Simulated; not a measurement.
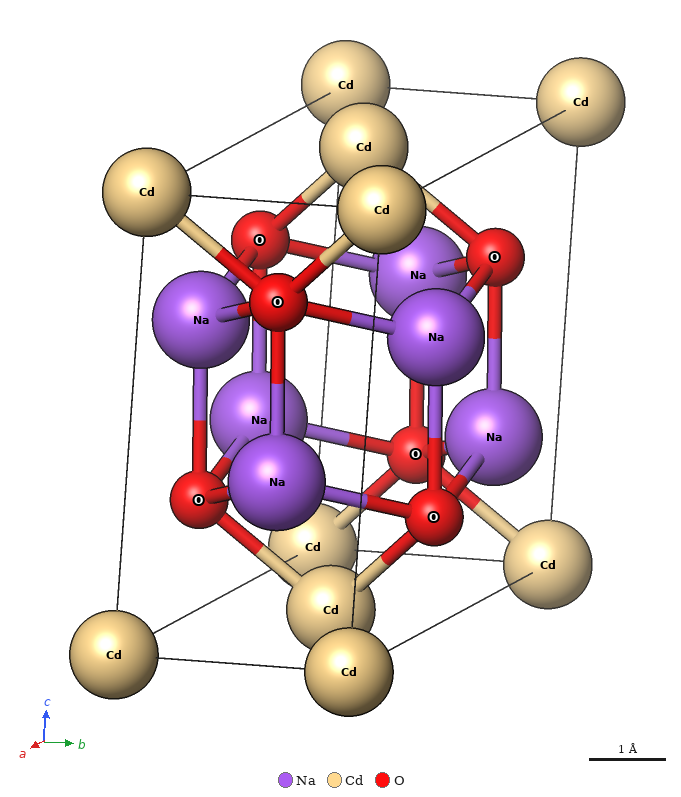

Ball-and-stick representation of a periodic structure, projected slightly off an axis. One conventional unit cell is outlined, and atoms on its boundary appear in each equivalent place. Cell: a = 7.59 Å, b = 3.32 Å, c = 6.14 Å, α = 90.00°, β = 101.80°, γ = 90.00°.

The initial geometry was a structure type filled with these elements by a generator (whether the compound takes this form wasn't checked). Earlier steps of the study may have refined or changed the cell and positions. It was run through an electronic-structure code as a DFT input.

### What structure is drawn here?

It has the composition Na₂CdO₂. The lattice is base-centred monoclinic and the space group C2/m (No. 12). In the cell are 4 Na, 2 Cd, 4 O, which makes 2 formula units. Each Na is bonded to four O in a distorted tetrahedral arrangement at about 2.3 to 2.4 Å. The Cd atoms are each bonded to four O in a square planar arrangement at about 2.3 Å. O is coordinated by four Na and two Cd in a distorted trigonal prismatic arrangement (about 2.3 to 2.4 Å to Na, 2.3 Å to Cd). With all bonds counted the structure is a three-dimensional framework. Leaving out the bonds to Na, what remains is CdO2 chains along [010].

Theory: DFT PBE, scalar-relativistic, plane waves, PAW. Numerical settings: a 420 eV plane-wave basis, k-points about 0.17 Å⁻¹ apart, Gaussian smearing of 0.02 eV, no spin polarisation.

### Metal or not?

A semiconductor at this level, with a gap of 0.51 eV, indirect.

### List the Bader charges.

Na +0.82 e; Cd +0.98 e; O -1.31 e.

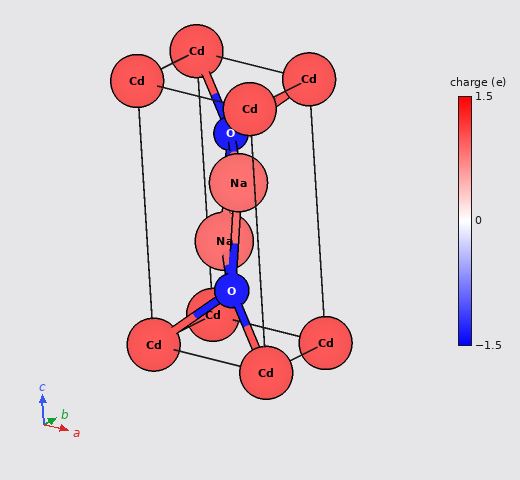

The atoms coloured by those charges. The run's cell of 5 atoms is drawn in a reduced setting, so axes and origin can differ from the first picture.

### Has the structure come to rest?

Yes. All forces vanish to within 0.01 eV/Å. The pressure is 0.0 GPa, close to zero.

The PBE single point behind this (5 atoms in its input) took 2.1 min of wall time on one thread of Arm Neoverse V2, with a peak memory of 1.3 GiB. Command: `dft run input.yaml --threads 1 --pin off --max-ram 2560MiB --backend cpu --events-out ev --progress --plain --runs-dir out`. The host was shared with other jobs. The program was a development build.
